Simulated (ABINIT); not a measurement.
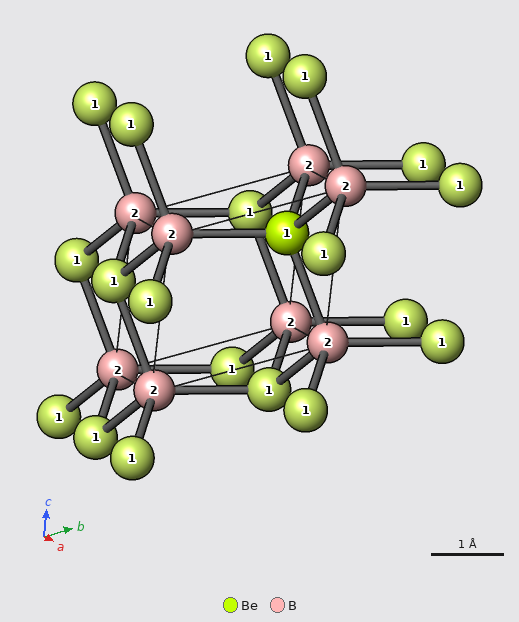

**Figure 1.** The structure (ball-and-stick view of the cell of the calculation, seen slightly off an axis; neighbours outside the cell are drawn fainter; atoms are numbered from 1 in the order of the input). An atom can appear more than once, as a periodic image. Near neighbours in the periodic cell (some may lie outside the picture): Be has 4 B at 1.63 to 1.67 Å; B has 4 Be at 1.63 to 1.67 Å.

# BeB: phonon calculation (part 1 of 2)

BeB (2 atoms in the cell), computed with Kohn-Sham DFT of a periodic cell, LDA-PZ, HGH LDA, no spin polarisation (ABINIT 10.8.3).

The structure was made by swapping elements on the sites of another compound; it need not be a known phase.

## Input file
```
ndtset 2

pp_dirpath "./"
pseudos "Be.hgh, B.hgh"

acell 5.0626894537 5.0626894537 5.0626894545
rprim
     0.5061633813     0.2922335646     0.8114173865
    -0.5061633813     0.2922335646     0.8114173865
     0.0000000000    -0.5844671292     0.8114173864
ntypat 2
znucl 4 5
natom 2
typat 1 2
chkprim 0
chksymtnons 0
tolsym 1.0e-6
xred
   0.7565910000   0.7554030000   0.7573190000
   0.0000260000   0.0164810000   0.0105190000

ecut 24.0

ngkpt 12 12 12
nshiftk 1
shiftk 0.0 0.0 0.0

ixc 2

nband 11
occopt 3
tsmear 0.00183747

nstep 80
diemac 12.0
nline 2

prteig 0
prtebands 0
prtwf 0
prtden 0
prtpot 0

kptopt1 1
tolvrs1 1.0e-15
prtwf1 1
tolwfr1 1.0e-14
nbdbuf1 4
nline1 6

rfphon2 1
rfatpol2 1 2
rfdir2 1 1 1
getwfk2 1
kptopt2 2
nqpt2 1
qpt2 0.0 0.0 0.0
tolvrs2 1.0e-5
```

## File mrgddb.in
```
merged_DDB
BeB
2
runo_DS1_DDB
runo_DS2_DDB
```

## File anaddb.abi
```
ddb_filepath "merged_DDB"
output_file "anaddb.abo"
outdata_prefix "ana"
asr 1
chneut 0
dipdip 0
dieflag 0
enunit 0
eivec 1
nph1l 1
qph1l 0.0 0.0 0.0 1.0
```

Hardware: 1 thread of Intel Xeon @ 2.50GHz (Skylake/Cascade Lake), 64 GiB of memory available, shared host.

Launched with:
```bash
abinit run.abi > log 2>&1
mrgddb < mrgddb.in > mrgddb.log 2>&1
anaddb anaddb.abi > anaddb.log 2>&1
```

## Log
```
.Version 10.8.3 of ABINIT
 DATASET    1 : space group P1 (#  1); Bravais aP (primitive triclinic)
================================================================================
 Values of the parameters that define the memory need for DATASET  1.
     intxc =       0    ionmov =       0      iscf =       7    lmnmax =       2
     lnmax =       2     mgfft =      24  mpssoang =       2    mqgrid =    3001
     natom =       2  nloc_mem =       1    nspden =       1   nspinor =       1
    nsppol =       1      nsym =       1    n1xccc =       0    ntypat =       2
    occopt =       3   xclevel =       1
       mpw =         539          nfft =       13824          nkpt =         868
================================================================================
================================================================================

 DATASET    2 : space group P1 (#  1); Bravais aP (primitive triclinic)
================================================================================
 Values of the parameters that define the memory need for DATASET  2 (RF).
     intxc =       0      iscf =       7    lmnmax =       2     lnmax =       2
     mgfft =      24  mpssoang =       2    mqgrid =    3001     natom =       2
  nloc_mem =       1    nspden =       1   nspinor =       1    nsppol =       1
      nsym =       1    n1xccc =       0    ntypat =       2    occopt =       3
   xclevel =       1
      nfft =       13824          nkpt =         868
================================================================================
================================================================================

--------------------------------------------------------------------------------
------------- Echo of variables that govern the present computation ------------
--------------------------------------------------------------------------------
 -outvars: echo values of preprocessed input variables --------
            acell      5.0626894537E+00  5.0626894537E+00  5.0626894545E+00 Bohr
              amu      9.01218200E+00  1.08110000E+01
          chkprim           0
      chksymtnons           0
           diemac      1.20000000E+01
             ecut      2.40000000E+01 Hartree
           getwfk1          0
           getwfk2          1
                       outvar_i_n : Printing only first  50 k-points.
              ixc           2
           jdtset        1    2
                       outvar_i_n : Printing only first  50 k-points.
           kptopt1          1
           kptopt2          2
         kptrlatt       12    0    0      0   12    0      0    0   12
          kptrlen      6.07522734E+01
            natom           2
            nband          11
           nbdbuf1          4
           nbdbuf2          2
           ndtset           2
            ngfft          24      24      24
             nkpt         868
            nline1          6
            nline2          2
             nqpt1          0
             nqpt2          1
            nstep          80
             nsym           1
           ntypat           2
                       prtocc : prtvol=0, do not print more k-points.
           occopt           3
        optdriver1          0
        optdriver2          1
           prtden           0
        prtebands           0
           prteig           0
            prtwf1          1
            prtwf2          0
           rfphon1          0
           rfphon2          1
            rprim      5.0616338130E-01  2.9223356460E-01  8.1141738650E-01
                      -5.0616338130E-01  2.9223356460E-01  8.1141738650E-01
                       0.0000000000E+00 -5.8446712920E-01  8.1141738640E-01
          spgroup           1
           tolsym      1.00000000E-06
           tolvrs1     1.00000000E-15
           tolvrs2     1.00000000E-05
           tolwfr1     1.00000000E-14
           tolwfr2     0.00000000E+00
           tsmear      1.83747000E-03 Hartree
            typat      1  2
                       outvars : Printing only first  50 k-points.
           xangst      1.6109779068E-03 -2.0700174514E-03  4.9331137694E+00
                      -2.2313671259E-02 -3.5473707376E-03  5.8750085480E-02
            xcart      3.0443070387E-03 -3.9117660590E-03  9.3222339721E+00
                      -4.2166727543E-02 -6.7035591611E-03  1.1102157143E-01
             xred      7.5659100000E-01  7.5540300000E-01  7.5731900000E-01
                       2.6000000000E-05  1.6481000000E-02  1.0519000000E-02
            znucl        4.00000    5.00000

================================================================================

 chkinp: Checking input parameters for consistency, jdtset=   1.

 chkinp: Checking input parameters for consistency, jdtset=   2.

================================================================================
== DATASET  1 ==================================================================

--- !DatasetInfo
iteration_state: {dtset: 1, }
dimensions: {natom: 2, nkpt: 868, mband: 11, nsppol: 1, nspinor: 1, nspden: 1, mpw: 539, }
cutoff_energies: {ecut:  24.0, pawecutdg:  -1.0, }
electrons: {nelect:   5.00000000E+00, charge:   0.00000000E+00, occopt:   3.00000000E+00, tsmear:   1.83747000E-03, }
meta: {optdriver: 0, ionmov: 0, optcell: 0, iscf: 7, paral_kgb: 0, }
...

 Exchange-correlation functional for the present dataset will be:
  LDA: Perdew-Zunger-Ceperley-Alder - ixc=2
  J.P.Perdew and A.Zunger, PRB 23, 5048 (1981)

 Real(R)+Recip(G) space primitive vectors, cartesian coordinates (Bohr,Bohr^-1):
 R(1)=  2.5625480  1.4794878  4.1079542  G(1)=  0.1951183  0.1126516  0.0811434
 R(2)= -2.5625480  1.4794878  4.1079542  G(2)= -0.1951183  0.1126516  0.0811434
 R(3)=  0.0000000 -2.9589756  4.1079542  G(3)=  0.0000000 -0.2253032  0.0811434
 Unit cell volume ucvol=  9.3445898E+01 bohr^3
 Angles (23,13,12)=  6.08172214E+01  6.08172214E+01  6.08172214E+01 degrees

 getcut: wavevector=  0.0000  0.0000  0.0000  ngfft=  24  24  24
         ecut(hartree)=     24.000   => boxcut(ratio)=   2.14993

--- Pseudopotential description ------------------------------------------------
- pspini: atom type   1  psp file is ./Be.hgh
   4.00000   2.00000     10605                znucl, zion, pspdat
    3    1    1    0      2001   0.00000      pspcod,pspxc,lmax,lloc,mmax,r2well

 pspatm : COMMENT -
  the projectors are not normalized,
  so that the KB energies are not consistent with
  definition in PRB44, 8503 (1991).
  However, this does not influence the results obtained hereafter.

- pspini: atom type   2  psp file is ./B.hgh
   5.00000   3.00000     10605                znucl, zion, pspdat
    3    1    1    0      2001   0.00000      pspcod,pspxc,lmax,lloc,mmax,r2well

 pspatm : COMMENT -
  the projectors are not normalized,
  so that the KB energies are not consistent with
  definition in PRB44, 8503 (1991).
  However, this does not influence the results obtained hereafter.

  -1.68866828E+01                                ecore*ucvol(ha*bohr**3)
--------------------------------------------------------------------------------

================================================================================

--- !BeginCycle
iteration_state: {dtset: 1, }
solver: {iscf: 7, nstep: 80, nline: 6, wfoptalg: 0, }
tolerances: {tolwfr: 1.00E-14, tolvrs: 1.00E-15, }
...

     iter   Etot(hartree)      deltaE(h)  residm     vres2
 ETOT  1  -3.8136164058975    -3.814E+00 3.823E-02 5.080E+01
 ETOT  2  -3.8305103558621    -1.689E-02 4.278E-06 5.025E-01
 ETOT  3  -3.8306295581208    -1.192E-04 1.947E-05 1.016E-02
 ETOT  4  -3.8306315262647    -1.968E-06 3.713E-07 7.886E-05
 ETOT  5  -3.8306315575544    -3.129E-08 4.630E-09 8.500E-07
 ETOT  6  -3.8306315578098    -2.554E-10 3.013E-11 3.498E-09
 ETOT  7  -3.8306315578104    -5.413E-13 1.149E-13 4.589E-11
 ETOT  8  -3.8306315578104    -1.510E-14 6.876E-15 7.954E-13
 ETOT  9  -3.8306315578104     2.354E-14 6.665E-15 2.949E-15
 ETOT 10  -3.8306315578104    -6.217E-14 6.666E-15 1.119E-17

 At SCF step   10  max residual=  6.67E-15 < tolwfr=  1.00E-14 AND vres2   =  1.12E-17 < tolvrs=  1.00E-15 =>converged.

 Cartesian components of stress tensor (hartree/bohr^3)
  sigma(1 1)= -2.46225168E-03  sigma(3 2)=  6.02262338E-06
  sigma(2 2)= -2.48668264E-03  sigma(3 1)=  1.44330783E-04
  sigma(3 3)= -2.08297975E-03  sigma(2 1)=  2.13927684E-04

--- !ResultsGS
iteration_state: {dtset: 1, }
comment   : Summary of ground state results
lattice_vectors:
- [  2.5625480,   1.4794878,   4.1079542, ]
- [ -2.5625480,   1.4794878,   4.1079542, ]
- [  0.0000000,  -2.9589756,   4.1079542, ]
lattice_lengths: [   5.06269,    5.06269,    5.06269, ]
lattice_angles: [ 60.817,  60.817,  60.817, ] # degrees, (23, 13, 12)
lattice_volume:   9.3445898E+01
convergence: {deltae: -6.217E-14, res2:  1.119E-17, residm:  6.666E-15, diffor: null, }
etotal    :  -3.83063156E+00
entropy   :   0.00000000E+00
fermie    :   3.25978457E-01
cartesian_stress_tensor: # hartree/bohr^3
- [ -2.46225168E-03,   2.13927684E-04,   1.44330783E-04, ]
- [  2.13927684E-04,  -2.48668264E-03,   6.02262338E-06, ]
- [  1.44330783E-04,   6.02262338E-06,  -2.08297975E-03, ]
pressure_GPa:   6.8962E+01
xred      :
- [  7.5659E-01,   7.5540E-01,   7.5732E-01, Be]
- [  2.6000E-05,   1.6481E-02,   1.0519E-02,  B]
cartesian_forces: # hartree/bohr
- [ -7.71651689E-03,  -6.91484954E-05,  -6.22011886E-03, ]
- [  7.71651689E-03,   6.91484954E-05,   6.22011886E-03, ]
force_length_stats: {min:   9.91157369E-03, max:   9.91157369E-03, mean:   9.91157369E-03, }
...

 Integrated electronic density in atomic spheres:
 ------------------------------------------------
 Atom  Sphere_radius  Integrated_density
    1        2.00000          1.93582666
    2        2.00000          2.69411496
================================================================================

 ----iterations are completed or convergence reached----

 Mean square residual over all n,k,spin=   11.795E-16; max=  66.656E-16
 reduced coordinates (array xred) for    2 atoms
       0.756591000000      0.755403000000      0.757319000000
       0.000026000000      0.016481000000      0.010519000000
 rms dE/dt=  3.0226E-02; max dE/dt=  4.5430E-02; dE/dt below (all hartree)
    1       0.045429694118      0.005881959878      0.025354110253
    2      -0.045426731984     -0.005878686125     -0.025340599675

 cartesian coordinates (angstrom) at end:
    1      0.00161097790677    -0.00207001745141     4.93311376939742
    2     -0.02231367125915    -0.00354737073759     0.05875008548049

 cartesian forces (hartree/bohr) at end:
    1     -0.00771651689244    -0.00006914849538    -0.00622011885889
    2      0.00771651689244     0.00006914849538     0.00622011885889
 frms,max,avg= 5.7224497E-03 7.7165169E-03   3.040E-08  1.171E-06 -8.011E-07 h/b

 cartesian forces (eV/Angstrom) at end:
    1     -0.39679925259431    -0.00355575859758    -0.31985137188962
    2      0.39679925259431     0.00355575859758     0.31985137188962
 frms,max,avg= 2.9426020E-01 3.9679925E-01   1.563E-06  6.020E-05 -4.120E-05 e/A
 length scales=  5.062689453700  5.062689453700  5.062689454500 bohr
              =  2.679059882959  2.679059882959  2.679059883383 angstroms
 Fermi (or HOMO) energy (hartree) =   0.32598   Average Vxc (hartree)=  -0.41687
 Eigenvalues (hartree) for nkpt= 868  k points:
 kpt#   1, nband= 11, wtk=  0.00058, kpt=  0.0000  0.0000  0.0000 (reduced coord)
  -0.12779    0.51473    0.52577    0.53611    0.72876    0.73640    0.74761    1.07854
   1.24352    1.24367    1.27693
      occupation numbers for kpt#   1
   2.00000    0.00000    0.00000    0.00000    0.00000    0.00000    0.00000    0.00000
   0.00000    0.00000    0.00000
 prteigrs : prtvol=0 or 1, do not print more k-points.

--- !EnergyTerms
iteration_state     : {dtset: 1, }
comment             : Components of total free energy in Hartree
kinetic             :  3.09118514928108E+00
hartree             :  1.54097946516211E-01
xc                  : -1.71121069343764E+00
Ewald energy        : -4.80506784881672E+00
psp_core            : -1.80710797420653E-01
local_psp           : -9.86926997918210E-01
non_local_psp       :  6.08324472078647E-01
internal            : -3.83030876971728E+00
'-kT*entropy'       : -3.22788093135961E-04
total_energy        : -3.83063155781042E+00
total_energy_eV     : -1.04236794885623E+02
band_energy         :  7.87689000032628E-01
...

 Cartesian components of stress tensor (hartree/bohr^3)
  sigma(1 1)= -2.46225168E-03  sigma(3 2)=  6.02262338E-06
  sigma(2 2)= -2.48668264E-03  sigma(3 1)=  1.44330783E-04
  sigma(3 3)= -2.08297975E-03  sigma(2 1)=  2.13927684E-04

-Cartesian components of stress tensor (GPa)         [Pressure=  6.8962E+01 GPa]
- sigma(1 1)= -7.24419454E+01  sigma(3 2)=  1.77191697E-01
- sigma(2 2)= -7.31607291E+01  sigma(3 1)=  4.24635825E+00
- sigma(3 3)= -6.12833800E+01  sigma(2 1)=  6.29396976E+00

================================================================================
== DATASET  2 ==================================================================

--- !DatasetInfo
iteration_state: {dtset: 2, }
dimensions: {natom: 2, nkpt: 868, mband: 11, nsppol: 1, nspinor: 1, nspden: 1, mpw: 539, }
cutoff_energies: {ecut:  24.0, pawecutdg:  -1.0, }
electrons: {nelect:   5.00000000E+00, charge:   0.00000000E+00, occopt:   3.00000000E+00, tsmear:   1.83747000E-03, }
meta: {optdriver: 1, rfphon: 1, }
...

 mkfilename : getwfk/=0, take file _WFK from output of DATASET   1.

 Exchange-correlation functional for the present dataset will be:
  LDA: Perdew-Zunger-Ceperley-Alder - ixc=2
  J.P.Perdew and A.Zunger, PRB 23, 5048 (1981)

 Real(R)+Recip(G) space primitive vectors, cartesian coordinates (Bohr,Bohr^-1):
 R(1)=  2.5625480  1.4794878  4.1079542  G(1)=  0.1951183  0.1126516  0.0811434
 R(2)= -2.5625480  1.4794878  4.1079542  G(2)= -0.1951183  0.1126516  0.0811434
 R(3)=  0.0000000 -2.9589756  4.1079542  G(3)=  0.0000000 -0.2253032  0.0811434
 Unit cell volume ucvol=  9.3445898E+01 bohr^3
 Angles (23,13,12)=  6.08172214E+01  6.08172214E+01  6.08172214E+01 degrees
 setup1 : take into account q-point for computing boxcut.

 getcut: wavevector=  0.0000  0.0000  0.0000  ngfft=  24  24  24
         ecut(hartree)=     24.000   => boxcut(ratio)=   2.14993
--------------------------------------------------------------------------------

 ==>  initialize data related to q vector <==

 The list of irreducible perturbations for this q vector is:
    1)    idir= 1    ipert=   1
    2)    idir= 2    ipert=   1
    3)    idir= 3    ipert=   1
    4)    idir= 1    ipert=   2
    5)    idir= 2    ipert=   2
    6)    idir= 3    ipert=   2

================================================================================
```

The LDA-PZ phonon run behind this took 8.4 min on one thread of Intel Xeon Platinum 8259CL (Skylake/Cascade Lake). The machine was shared with other jobs, which can slow a run.
